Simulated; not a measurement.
# RbCrCl3: bonding charge in real space, part 2 of 2

Aim: see in RbCrCl3 how the density differs from that of free atoms, which states sit where, how the density follows a moved atom, how charge passes between sublattices and how expansion changes the bonding charge. The geometry is as listed and is not relaxed.

DFT PBE, scalar-relativistic, plane waves, PAW. Earlier steps stand in the parts before.

### 6 The crystal without its Rb atoms

The atoms left keep their places in the same cell.

input.yaml reads:

```yaml
crystal:
  lattice:
    - [6.18934, -3.550666, 0.0]
    - [6.18934, 3.550666, 0.0]
    - [-0.251316, 0.0, 6.307595]
  atoms:
    - { symbol: Cr, position: [0.0, 0.0, 0.5], spin: 3.33 }
    - { symbol: Cr, position: [0.0, 0.0, 0.0], spin: -3.33 }
    - { symbol: Cl, position: [0.317695, 0.842414, 0.780152], spin: 1.0 }
    - { symbol: Cl, position: [0.842414, 0.317695, 0.780152], spin: 1.0 }
    - { symbol: Cl, position: [0.836788, 0.836788, 0.690455], spin: 1.0 }
    - { symbol: Cl, position: [0.682305, 0.157586, 0.219848], spin: 1.0 }
    - { symbol: Cl, position: [0.157586, 0.682305, 0.219848], spin: 1.0 }
    - { symbol: Cl, position: [0.163212, 0.163212, 0.309545], spin: 1.0 }
magnetization:
  spin_polarized: true
basis:
  ecutwfc: 420
  fft_grid_basis: typed
kpoints:
  mp_grid: { grid: [4, 4, 4] }
hamiltonian:
  xc: pbe
  pseudopotentials: { kind: paw }
scf:
  occupations: { method: gaussian, width: 0.1 }
output:
  forces: true
  stress: true
  eigenvalues: true
  bader: true
  write_density: true
  volumetric_format: npy
  populations: true
```

Command:

```sh
> dft run input.yaml --threads 2 --pin off --max-ram 4096MiB --backend cpu --events-out ev --progress --plain --runs-dir out
```

The program printed, shortened:

```text
Warning: RAYON_NUM_THREADS=2 ignored (pool sized by the plan → 2); use --threads N
[...]
Pseudopotentials: kind: paw
Pseudopotential: Cr, paw, valence charge 14, recommended cutoff 420 eV (normal), Cr.paw
Pseudopotential: Cl, paw, valence charge 7, recommended cutoff 420 eV (normal), Cl.paw
Functional definition: PBE
[...]
Crystal: 8 atoms, lattice volume = 277.235 Å³
Basis set: ecut = 420 eV, 5417 PW (Γ), exchange–correlation on 96×96×90 points (8 copies of the dense FFT grid, shifted against one another)
Bands: 50, of which v1, the nominal top of the filled ones, is band 35 counted from 1 (34 counted from 0)
Symmetry: 4 space group operations
Space group: C2/m (ITA 12), of the structure as read, at distance tolerance 6.5e-5 Å
Magnetic group: BNS 12.58 (UNI 65), of the structure as read, at distance tolerance 6.5e-5 Å
k-points: 24 of 64
[...]
Starting moments: Σ|m| = 12.66 μB on 8 of 8 sites
[...]
       -0.000000      -4.513063      -0.000000
       -1.830744      -0.000000      -6.501621
  P = ⅓ Tr σ = -5.2844 GPa (-52.844 kbar)
--- Band table (eV; the first three rows and the last of 48) ---
[...]
--- Löwdin populations: 8 sites ---
  site symbol       q [e]    m [muB]
     0     Cr     12.9462     3.0242
     1     Cr     12.9519    -3.0089
     2     Cl      7.2826    -0.0372
     3     Cl      7.2826    -0.0372
     4     Cl      7.2934     0.0666
     5     Cl      7.2826    -0.0372
     6     Cl      7.2826    -0.0372
     7     Cl      7.2934     0.0666
  spilling = 0.005495 (of n_electrons = 70.000000)
--- Bader charges: 8 sites ---
  site symbol  charge [e]  shift [e]    m [muB]
     0     Cr      1.5141     0.0010     2.9987
     1     Cr      1.5151     0.0009    -2.9819
     2     Cl     -0.5049     0.0004    -0.0381
     3     Cl     -0.5049     0.0004    -0.0381
     4     Cl     -0.5049     0.0002     0.0677
     5     Cl     -0.5048     0.0004    -0.0381
     6     Cl     -0.5049     0.0004    -0.0381
     7     Cl     -0.5049     0.0002     0.0677
  estimated error of the sums over rays = 5.5e-4 e
```

Wall time 1.9 min (2 threads of Arm Neoverse N1, shared host); peak memory 0.83 GiB.

### 7 The Rb sublattice alone

The atoms left keep their places in the same cell.

input.yaml reads:

```yaml
crystal:
  lattice:
    - [6.18934, -3.550666, 0.0]
    - [6.18934, 3.550666, 0.0]
    - [-0.251316, 0.0, 6.307595]
  atoms:
    - { symbol: Rb, position: [0.665821, 0.665821, 0.245194] }
    - { symbol: Rb, position: [0.334179, 0.334179, 0.754806] }
basis:
  ecutwfc: 420
  fft_grid_basis: typed
kpoints:
  mp_grid: { grid: [4, 4, 4] }
hamiltonian:
  xc: pbe
  pseudopotentials: { kind: paw }
scf:
  occupations: { method: gaussian, width: 0.1 }
output:
  forces: true
  stress: true
  eigenvalues: true
  bader: true
  write_density: true
  volumetric_format: npy
```

Command:

```sh
> dft run input.yaml --threads 2 --pin off --max-ram 4096MiB --backend cpu --events-out ev --progress --plain --runs-dir out
```

The program printed, shortened:

```text
Warning: RAYON_NUM_THREADS=2 ignored (pool sized by the plan → 2); use --threads N
[...]
Pseudopotentials: kind: paw
Pseudopotential: Rb, paw, valence charge 9, recommended cutoff 420 eV (normal), Rb.paw
Functional definition: PBE
[...]
Crystal: 2 atoms, lattice volume = 277.235 Å³
Basis set: ecut = 420 eV, 5417 PW (Γ), exchange–correlation on 96×96×90 points (8 copies of the dense FFT grid, shifted against one another)
Bands: 13, of which v1, the nominal top of the filled ones, is band 9 counted from 1 (8 counted from 0)
Symmetry: 4 space group operations
Space group: C2/m (ITA 12), of the structure as read, at distance tolerance 6.5e-5 Å
k-points: 24 of 64
[...]
SCF iter   1: F=—  HF=-6534.431989 eV  |F-HF|=—  |Δ(HF+E_count)|=         —  Δρ=3.73e-4  dr2=2.09e-3  ethr=1.77e-3  ⟨swp⟩=7.2  Hψ=2057  notcnv=0
[...]
SCF iter   7: F=-6534.433400 eV  HF=-6534.433400 eV  |F-HF|=8.85e-9  |Δ(HF+E_count)|=   2.43e-8  Δρ=3.03e-6  dr2=2.92e-8  ethr=5.56e-10  ⟨swp⟩=7.1  Hψ=1612  notcnv=0
[...]
SCF converged after 7 iterations
Free energy (F): -6534.433400 eV
[...]
E sigma→0 (E₀):  -6534.430229 eV
Entropy (-TS):   -0.006343 eV (-3.171 meV/atom)
Fermi energy:    0.480315 eV
[...]
--- Forces (eV/Å), atoms counted from 1 ---
  atom   1  Rb     0.00248399    -0.00000000     0.01068453
  atom   2  Rb    -0.00248399     0.00000000    -0.01068453
[...]
--- Stress (GPa, compression-positive) ---
       -0.407516      -0.000000       0.043284
       -0.000000      -0.410904       0.000000
        0.043284       0.000000      -0.254555
  P = ⅓ Tr σ = -0.3577 GPa (-3.577 kbar)
--- Band table (eV; the first three rows and the last of 24) ---
  k-point 0: bands = ["-28.6716", "-28.6691", "-12.7620", "-12.7581", "-12.7498", "-12.7322", "-12.7315", "-12.7192", "-0.9495", "1.9188", "2.6159", "2.6421", "2.7866"]
[...]
--- Bader charges: 2 sites ---
  site symbol  charge [e]  shift [e]
     0     Rb      0.0000     0.0000
     1     Rb      0.0000     0.0000
  estimated error of the sums over rays = 1.1e-4 e
```

Run time: 12 s. Hardware: 2 threads of Arm Neoverse N1, shared host; peak memory 0.43 GiB.

### 8 The cell at 112 % of its volume

Fractional coordinates and the k mesh are kept.

input.yaml reads:

```yaml
crystal:
  lattice:
    - [6.4276222889, -3.6873624525, 0.0]
    - [6.4276222889, 3.6873624525, 0.0]
    - [-0.2609913695, 0.0, 6.5504299669]
  atoms:
    - { symbol: Rb, position: [0.665821, 0.665821, 0.245194] }
    - { symbol: Rb, position: [0.334179, 0.334179, 0.754806] }
    - { symbol: Cr, position: [0.0, 0.0, 0.5], spin: 3.33 }
    - { symbol: Cr, position: [0.0, 0.0, 0.0], spin: -3.33 }
    - { symbol: Cl, position: [0.317695, 0.842414, 0.780152], spin: 0.02 }
    - { symbol: Cl, position: [0.842414, 0.317695, 0.780152], spin: 0.02 }
    - { symbol: Cl, position: [0.836788, 0.836788, 0.690455], spin: -0.03 }
    - { symbol: Cl, position: [0.682305, 0.157586, 0.219848], spin: 0.02 }
    - { symbol: Cl, position: [0.157586, 0.682305, 0.219848], spin: 0.02 }
    - { symbol: Cl, position: [0.163212, 0.163212, 0.309545], spin: -0.03 }
magnetization:
  spin_polarized: true
basis:
  ecutwfc: 420
  fft_grid_basis: typed
kpoints:
  mp_grid: { grid: [4, 4, 4] }
hamiltonian:
  xc: pbe
  pseudopotentials: { kind: paw }
scf:
  occupations: { method: gaussian, width: 0.05 }
output:
  forces: true
  stress: true
  eigenvalues: true
  bader: true
  write_density: true
  volumetric_format: npy
  populations: true
  elf: true
```

Command:

```sh
> dft run input.yaml --threads 2 --pin off --max-ram 4096MiB --backend cpu --events-out ev --progress --plain --runs-dir out
```

The program printed:

```text
Warning: RAYON_NUM_THREADS=2 ignored (pool sized by the plan → 2); use --threads N
Engine: dft, aarch64-unknown-linux-gnu
Pseudopotentials: kind: paw
Pseudopotential: Rb, paw, valence charge 9, recommended cutoff 420 eV (normal), Rb.paw
Pseudopotential: Cr, paw, valence charge 14, recommended cutoff 420 eV (normal), Cr.paw
Pseudopotential: Cl, paw, valence charge 7, recommended cutoff 420 eV (normal), Cl.paw
Functional definition: PBE
  parameter kappa = 0.804
  parameter beta = 0.06672455060314922
  exchange = pbe_x(kappa = kappa, mu = beta*pi^2/3)
  correlation = pbe_c(beta = beta)
Crystal: 10 atoms, lattice volume = 310.503 Å³
Basis set: ecut = 420 eV, 6095 PW (Γ), exchange–correlation on 100×100×90 points (8 copies of the dense FFT grid, shifted against one another)
Bands: 58, of which v1, the nominal top of the filled ones, is band 44 counted from 1 (43 counted from 0)
Symmetry: 4 space group operations
Space group: C2/m (ITA 12), of the structure as read, at distance tolerance 6.8e-5 Å
Magnetic group: BNS 12.58 (UNI 65), of the structure as read, at distance tolerance 6.8e-5 Å
k-points: 24 of 64
Non-local potential: Rb, projectors of the file, l = 0: 3, l = 1: 2, l = 2: 2
Non-local potential: Cr, projectors of the file, l = 0: 3, l = 1: 2, l = 2: 3, l = 3: 1
Non-local potential: Cl, projectors of the file, l = 0: 2, l = 1: 2, l = 2: 2
PAW form: soft (Blöchl's): semilocal exchange-correlation on the pseudo side does not see the compensation charge
PAW one-centre angular grid: Rb, 110 points (default); XC on 64 Gauss nodes
PAW one-centre angular grid: Cr, 590 points (default); XC on 64 Gauss nodes
PAW one-centre angular grid: Cl, 110 points (default); XC on 64 Gauss nodes
Initial density: superposition of atomic densities (chi_scale 0.1, normalization cell, long waves kept (reshape's long-wave potential 0.00 eV rms))
Starting moments: Σ|m| = 6.8 μB on 8 of 10 sites
Initial wavefunctions: pseudopotential atomic-orbital guess
Functional: x = pbe(κ = 0.804, μ = 0.2195149727645171), c = pbe(β = 0.06672455060314922)
SCF iter   1: F=—  HF=-19784.572173 eV  |F-HF|=—  |Δ(HF+E_count)|=         —  Δρ=4.42e-2 (↑4.42e-2 ↓4.37e-2)  dr2=1.66e1  dr2_m=3.03e0  M=0.000 μB ∫|m|=8.563 μB  β_m=0.30  ethr=3.10e-3  ⟨swp⟩=7.8  Hψ=11977  notcnv=0  defer=26
Mixer restart at iter 1: flushing history
preconditioner: auto → Resta (q_TF=auto, 2.211 Å⁻¹)  ε∞=4.1  [insulator: Δε(μ)=0.127 eV  Ē_g=9.918 eV  σ=0.050 eV  W_gap=0.93  n_scr=68 (ndim 8)  ℏωp=17.4 eV  f_vac=0.028  D(μ)=0.33/eV (n_scr^D=0)  ε∞_Penn≈4.1]
spin=Collinear: Resta preconditioning applied to the charge; magnetization (m = ρ↑ − ρ↓) channel mixes plain (no charge-response kernel on spin).
SCF iter   2: F=—  HF=-19780.272172 eV  |F-HF|=—  |Δ(HF+E_count)|=    4.30e0  Δρ=2.06e-2 (↑2.06e-2 ↓2.06e-2)  dr2=3.10e0  dr2_m=8.14e-1  M=0.000 μB ∫|m|=8.311 μB  β_m=0.40  ethr=3.10e-3  ⟨swp⟩=3.0  Hψ=5920  notcnv=0  defer=356
SCF iter   3: F=—  HF=-19779.897405 eV  |F-HF|=—  |Δ(HF+E_count)|=   3.75e-1  Δρ=9.47e-3 (↑9.47e-3 ↓9.46e-3)  dr2=6.09e-1  dr2_m=1.69e-1  M=0.000 μB ∫|m|=8.238 μB  β_m=0.59  ethr=3.10e-3  ⟨swp⟩=3.0  Hψ=5089  notcnv=0  defer=347
SCF iter   4: F=—  HF=-19780.603005 eV  |F-HF|=—  |Δ(HF+E_count)|=   7.06e-1  Δρ=2.85e-3 (↑2.85e-3 ↓2.80e-3)  dr2=1.56e-1  dr2_m=3.43e-3  M=0.000 μB ∫|m|=8.200 μB  β_m=0.76  ethr=6.93e-4  ⟨swp⟩=2.5  Hψ=4962  notcnv=0  defer=347
SCF iter   5: F=—  HF=-19780.628824 eV  |F-HF|=—  |Δ(HF+E_count)|=   2.58e-2  Δρ=7.50e-4 (↑7.22e-4 ↓7.50e-4)  dr2=6.67e-3  dr2_m=2.40e-4  M=0.000 μB ∫|m|=8.207 μB  β_m=0.88  ethr=1.77e-4  ⟨swp⟩=3.0  Hψ=4816  notcnv=0  defer=355
SCF iter   6: F=—  HF=-19780.634388 eV  |F-HF|=—  |Δ(HF+E_count)|=   5.56e-3  Δρ=3.29e-4 (↑3.29e-4 ↓3.13e-4)  dr2=1.88e-3  dr2_m=1.49e-5  M=0.000 μB ∫|m|=8.205 μB  β_m=0.94  ethr=7.58e-6  ⟨swp⟩=2.0  Hψ=4443  notcnv=0  defer=355
SCF iter   7: F=—  HF=-19780.634753 eV  |F-HF|=—  |Δ(HF+E_count)|=   3.65e-4  Δρ=1.63e-4 (↑1.63e-4 ↓1.11e-4)  dr2=1.95e-4  dr2_m=1.40e-5  M=0.000 μB ∫|m|=8.200 μB  β_m=0.97  ethr=2.14e-6  ⟨swp⟩=2.0  Hψ=4730  notcnv=0  defer=355
SCF iter   8: F=—  HF=-19780.634821 eV  |F-HF|=—  |Δ(HF+E_count)|=   6.83e-5  Δρ=9.05e-5 (↑3.55e-5 ↓9.05e-5)  dr2=4.51e-5  dr2_m=3.05e-6  M=0.000 μB ∫|m|=8.201 μB  β_m=0.80  ethr=2.22e-7  ⟨swp⟩=2.2  Hψ=4426  notcnv=0  defer=355
SCF iter   9: F=—  HF=-19780.634839 eV  |F-HF|=—  |Δ(HF+E_count)|=   1.77e-5  Δρ=1.86e-5 (↑1.86e-5 ↓1.18e-5)  dr2=2.71e-6  dr2_m=1.26e-7  M=0.000 μB ∫|m|=8.201 μB  β_m=0.77  ethr=5.13e-8  ⟨swp⟩=2.0  Hψ=4872  notcnv=0  defer=355
SCF iter  10: F=—  HF=-19780.634839 eV  |F-HF|=—  |Δ(HF+E_count)|=   7.53e-7  Δρ=3.77e-6 (↑2.74e-6 ↓3.77e-6)  dr2=1.45e-7  dr2_m=1.21e-8  M=0.000 μB ∫|m|=8.201 μB  β_m=0.88  ethr=3.08e-9  ⟨swp⟩=2.0  Hψ=4817  notcnv=0  defer=355
SCF iter  11: F=-19780.634839 eV  HF=-19780.634839 eV  |F-HF|=2.53e-8  |Δ(HF+E_count)|=   1.81e-7  Δρ=2.50e-6 (↑2.50e-6 ↓1.70e-6)  dr2=5.42e-8  dr2_m=2.29e-9  M=0.000 μB ∫|m|=8.201 μB  ethr=1.14e-10  ⟨swp⟩=13.6  Hψ=15936  notcnv=0
SCF 1 converged in 11 iterations: F = -19780.634839 eV  dr2 = 5.42e-8
SCF converged after 11 iterations
Magnetization: 0.0000 μB (44.0000 up, 44.0000 down)
Absolute magnetization: 8.1986 μB (∫|ρ↑−ρ↓|, with the PAW one-centre terms)
Spin contamination: 3.9933 ħ² per cell (⟨S²⟩ above its minimum at these occupations)
Per-site moments (μB) at R_I (Å): [(-0.00014377438432682264, 1.4781071156499777), (-0.0001437743843267068, 1.4781071156499779), (3.455016663214042, 1.024596884505555), (-3.4616853134897876, 1.0374795004214752), (0.018536847511612515, 1.0374795004214759), (0.01853684751161234, 1.0374795004214759), (-0.036766591342426186, 1.0245968845055555), (0.01853684751161226, 1.0374795004214752), (0.01853684751161241, 1.0374795004214752), (-0.03676659134242652, 1.024596884505555)]
Free energy (F): -19780.634839 eV
Harris-Foulkes:  -19780.634839 eV  (|F-HF|=2.53e-8)
Internal energy: -19780.634838 eV  (E = F + TS)
E sigma→0 (E₀):  -19780.634839 eV
Entropy (-TS):   -0.000002 eV (-0.000 meV/atom)
Fermi energy:    4.035091 eV
--- Per-component energies (eV) ---
  E_band       = -1014.280400
  E_kinetic    = 2025.431653
  E_local      = -8528.148627  (includes V_loc(G=0)·N_el)
  E_nonlocal   = 687.439899
  E_hartree    = 3350.018692
  E_xc         = -1175.921967
  E_vxc        = -1351.905325  (∫ρ·V_xc dr)
  E_paw        = -11591.513270  (= ΣΔE_a)
  E_vpaw       = -547.153097  (= ΣTr[D̂ρ^β])
  E_aug_tail   = 0.001274  (compensation charges beyond the density's cutoff)
  E_ewald      = -4547.942491
  E_smearing   = -0.000002  (= −TS)
  E_closure    = 0.000000  (closes the sum)
  Σ components = -19780.634839   (vs F -19780.634839, Δ=0.00e0)
--- Forces (eV/Å), atoms counted from 1 ---
  atom   1  Rb     0.02130424    -0.00000000    -0.00362455
  atom   2  Rb    -0.02130424     0.00000000     0.00362455
  atom   3  Cr     0.00000000     0.00000000     0.00000000
  atom   4  Cr     0.00000000     0.00000000     0.00000000
  atom   5  Cl    -0.38190170     0.60013720     0.13893377
  atom   6  Cl    -0.38190170    -0.60013720     0.13893377
  atom   7  Cl     0.65848874    -0.00000000    -0.31609985
  atom   8  Cl     0.38190170    -0.60013720    -0.13893377
  atom   9  Cl     0.38190170     0.60013720    -0.13893377
  atom  10  Cl    -0.65848874     0.00000000     0.31609985
  max |Σ_I F_I| component: 4.34e-17 eV/Å
--- Stress (GPa, compression-positive) ---
       -2.851302       0.000000       0.718300
        0.000000      -2.734856       0.000000
        0.718299       0.000000      -3.239776
  P = ⅓ Tr σ = -2.9420 GPa (-29.420 kbar)
--- Band table (eV; the first three rows and the last of 48) ---
  k-point 0 ↑: bands = ["-68.8792", "-65.1158", "-40.4847", "-40.1693", "-40.1102", "-36.9358", "-36.8948", "-35.7814", "-23.1479", "-23.1461", "-11.7300", "-11.4103", "-11.3425", "-11.2584", "-11.1891", "-11.1625", "-7.2563", "-7.2357", "-7.2314", "-7.2223", "-7.2062", "-7.1916", "-1.5656", "-1.0451", "-0.8036", "-0.3843", "-0.3188", "-0.1289", "-0.0434", "0.0475", "0.1157", "0.1553", "0.1865", "0.5769", "0.6575", "0.9886", "0.9987", "1.1123", "1.1336", "1.3543", "2.6388", "2.8012", "3.0467", "3.8732", "4.3126", "6.0853", "6.1634", "6.3347", "6.3747", "6.4272", "7.0707", "8.5995", "8.6955", "8.7389", "8.9423", "9.0986", "9.2326", "9.3213"]
  k-point 1 ↑: bands = ["-68.8792", "-65.1158", "-40.4847", "-40.1693", "-40.1102", "-36.9358", "-36.8948", "-35.7814", "-23.1476", "-23.1464", "-11.6876", "-11.4591", "-11.3348", "-11.2654", "-11.1886", "-11.1625", "-7.2516", "-7.2376", "-7.2294", "-7.2180", "-7.2114", "-7.1962", "-1.4817", "-1.1230", "-0.6140", "-0.4002", "-0.3856", "-0.1458", "-0.1160", "-0.0406", "-0.0244", "0.2408", "0.2803", "0.6798", "0.7239", "0.7863", "1.0318", "1.1403", "1.1624", "1.2952", "2.6929", "2.8011", "3.0544", "3.8891", "4.3276", "6.0466", "6.3177", "6.3408", "6.3930", "6.6229", "7.0739", "8.0128", "8.4682", "8.5175", "8.5257", "9.0819", "9.1908", "9.2557"]
  k-point 2 ↑: bands = ["-68.8792", "-65.1158", "-40.4847", "-40.1693", "-40.1102", "-36.9359", "-36.8948", "-35.7814", "-23.1470", "-23.1469", "-11.5989", "-11.5548", "-11.3250", "-11.2745", "-11.1757", "-11.1741", "-7.2450", "-7.2420", "-7.2229", "-7.2210", "-7.2098", "-7.2042", "-1.3476", "-1.2220", "-0.4331", "-0.4199", "-0.3232", "-0.2329", "-0.1702", "-0.0362", "-0.0157", "0.1066", "0.1523", "0.5123", "0.9030", "0.9296", "1.1282", "1.1358", "1.1483", "1.1968", "2.7270", "2.7995", "3.0699", "3.9000", "4.3327", "5.9924", "6.2855", "6.3382", "6.3721", "6.9567", "7.6434", "7.8140", "7.9570", "8.4231", "8.5632", "8.6583", "8.6833", "8.8422"]
  k-point 23 ↓: bands = ["-68.8462", "-65.1337", "-40.3563", "-40.3406", "-39.9657", "-37.3469", "-36.2579", "-36.0581", "-23.1471", "-23.1468", "-11.5727", "-11.4914", "-11.3076", "-11.2555", "-11.2542", "-11.2515", "-7.2362", "-7.2325", "-7.2165", "-7.2057", "-7.1886", "-7.1847", "-1.2355", "-0.9145", "-0.6003", "-0.4437", "-0.2462", "-0.2305", "-0.2141", "-0.1136", "-0.0402", "0.2289", "0.2916", "0.4116", "0.5132", "0.8147", "0.8452", "0.9708", "1.0505", "1.2132", "2.6610", "3.0393", "3.0637", "3.7341", "4.5319", "5.9186", "6.1514", "6.2409", "6.3531", "7.0380", "8.2290", "8.5103", "8.5837", "8.7745", "9.2034", "9.2291", "9.3446", "9.4537"]
--- Löwdin populations: 10 sites ---
  site symbol       q [e]    m [muB]
     0     Rb      8.2176    -0.0003
     1     Rb      8.2176    -0.0003
     2     Cr     13.0892     3.8581
     3     Cr     13.1115    -3.8602
     4     Cl      7.4950     0.0248
     5     Cl      7.4950     0.0248
     6     Cl      7.5148    -0.0484
     7     Cl      7.4950     0.0248
     8     Cl      7.4950     0.0248
     9     Cl      7.5148    -0.0484
  spilling = 0.004028 (of n_electrons = 88.000000)
--- Bader charges: 10 sites ---
  site symbol  charge [e]  shift [e]    m [muB]
     0     Rb      0.8984     0.0000    -0.0001
     1     Rb      0.8984     0.0000    -0.0001
     2     Cr      1.2918     0.0001     3.7559
     3     Cr      1.2802     0.0009    -3.7507
     4     Cl     -0.7249     0.0001     0.0159
     5     Cl     -0.7249     0.0001     0.0159
     6     Cl     -0.7346     0.0002    -0.0342
     7     Cl     -0.7249     0.0001     0.0159
     8     Cl     -0.7249     0.0001     0.0159
     9     Cl     -0.7346     0.0002    -0.0342
  estimated error of the sums over rays = 4.0e-4 e
```

It took 2.4 min on 2 threads of Arm Neoverse N1, shared host; peak memory 0.98 GiB.

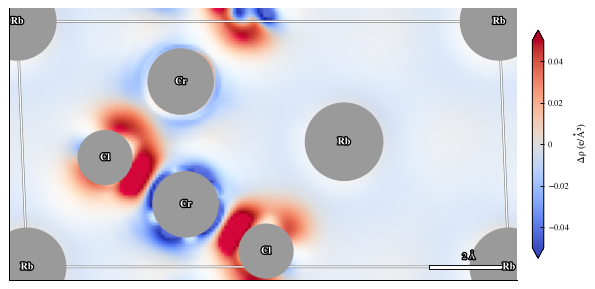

Density of the crystal less the sum of free-atom densities: a map on the (010) plane of the conventional cell, with grey discs over the atomic cores.

Read the map: where is density gained and where lost?

- Cl–Cr (2.48 Å): Δρ is +0.05 e/Å³ at the midpoint.
- Cl–Rb (3.58 Å): Δρ is about zero at the midpoint, so little bond charge builds up halfway.
- Cl–Cr (2.71 Å): Δρ is +0.03 e/Å³ at the midpoint: little charge gathers at the midpoint.
- Outside the cores the largest gain is 0.1 e/Å³, 0.9 Å from a Cl nucleus, and the largest loss 0.14 e/Å³, at the edge of the Cr core regions.
- In all about 0.18 e an atom is rearranged against the free atoms.
- Bader charges: Rb +0.90, Cr +1.29 and Cl −0.73 e.

Does the calculation give a gap?

It is gapped, with a Kohn–Sham gap of 0.27 eV on the k-point mesh.

### 9 What came out

What follows sums up all 2 parts.

| quantity | value |
| --- | --- |
| gap on the mesh | 0.26 eV |
| pressure | -0.4 GPa |
| Bader charges | Rb +0.88, Cr +1.27 to +1.29, Cl -0.73 to -0.72 e |
| moment | 0.00 μB/cell |
| the top of the valence band | Cr 3d (75 %) and Cl 3p (20 %) |
| the bottom of the conduction band | Cr 3d (70 %) and Cl 3p (25 %) |
| stiffness against the shift of Cl7 | 1.4 eV/Å² |
| at 112 % volume | -2.9 GPa, gap 0.27 eV, Bader Rb +0.90, Cr +1.28 to +1.29, Cl -0.73 to -0.72 e |

What this shows: Cl–Cr (2.39 Å): Δρ is +0.06 e/Å³ at the midpoint. Cl–Rb (3.45 Å): Δρ is about zero at the midpoint, with little build-up between the atoms. Cl–Cr goes from 2.39 to 2.48 Å with the volume, and the deformation density at its midpoint from +0.06 to +0.05 e/Å³.

The gaps are Kohn-Sham values of a semilocal functional, not quasiparticle or optical gaps. Such gaps usually fall short of the measured ones.
